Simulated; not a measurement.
# Ge: what the fields show

```yaml
crystal:
  lattice:
    - [4.99180, 0.00000, 0.00000]
    - [0.00000, 5.30173, 0.00000]
    - [0.00000, 0.00000, 2.87389]
  atoms:
    - { symbol: Ge, position: [0.00000, 0.75000, 0.06406] }
    - { symbol: Ge, position: [0.50000, 0.25000, 0.56406] }
    - { symbol: Ge, position: [0.00000, 0.25000, 0.93594] }
    - { symbol: Ge, position: [0.50000, 0.75000, 0.43594] }
```

Space group Imma; a structure from a database of computed crystals, not necessarily the ambient phase.

Level of theory: Kohn-Sham DFT of a periodic cell, HSE06, built-in PAW.

Core electrons are frozen (PAW), and the valence fields are smoothed inside the atomic spheres.

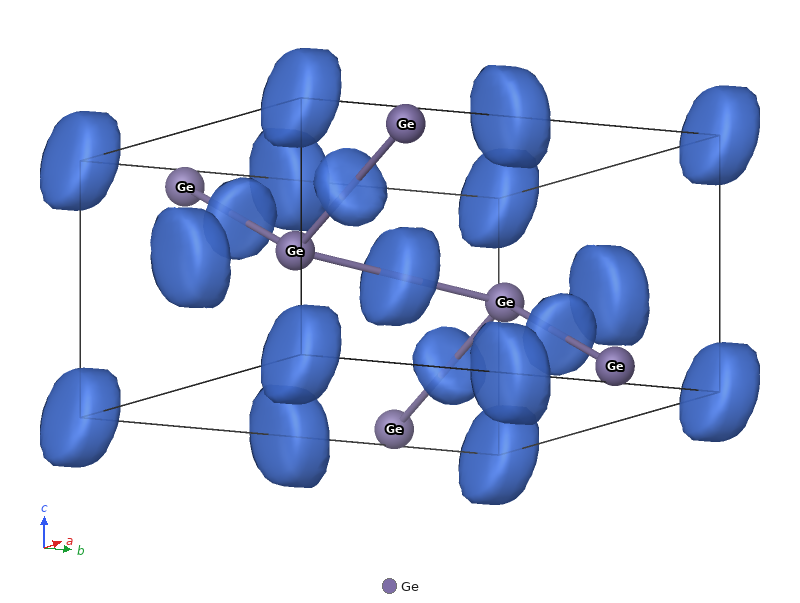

Figure 1. Isosurface of the electron localisation function at 0.55 (blue), seen at an oblique angle. Core shells and regions of very low density are left out. Sticks mark near contacts.

Question: What do the ELF domains correspond to?

Answer: The ELF exceeds this value in eight regions between bonded Ge–Ge atoms, counted in one cell of 4 atoms. Regions shared between cells count once. Along the contacts the grid gives the following. Ge–Ge (2.68 Å): the ELF peaks at about 0.70 between the atoms. Ge–Ge (2.87 Å): the ELF is about 0.45 at the midpoint.

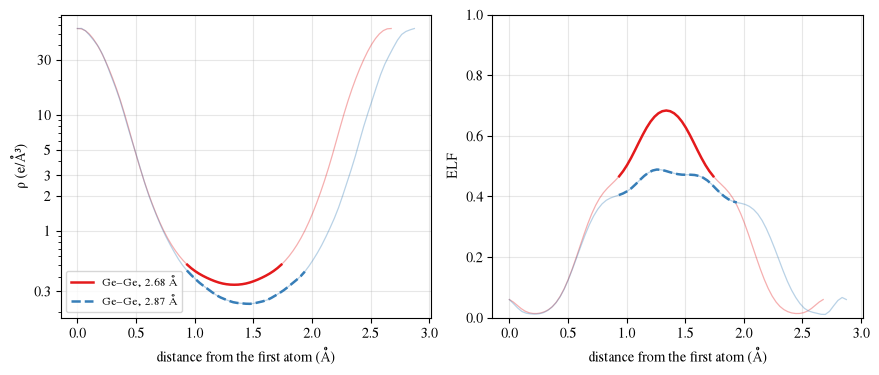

Figure 2. Valence charge density (pseudo) and ELF along straight lines between neighbouring atoms. Thin, pale parts lie inside the atomic spheres.

Question: Compare the contacts.

Answer: Ge–Ge (2.68 Å): ρ at the midpoint is about 0.34 e/Å³; the ELF peaks at about 0.70 between the atoms.
Ge–Ge (2.87 Å): ρ at the midpoint is about 0.23 e/Å³; the ELF is about 0.45 at the midpoint.

Question: Does the calculation make it a metal, or give it a gap?

Answer: It is metallic or semimetallic at this level of theory: no gap opens.

The HSE06 band structure behind this (2 atoms in its input) needed 3 min (wall time) on one NVIDIA H100 GPU, with 2 threads of AMD EPYC 7R13 (Zen 3). The host was shared, so the time is rough. The program was a development build.
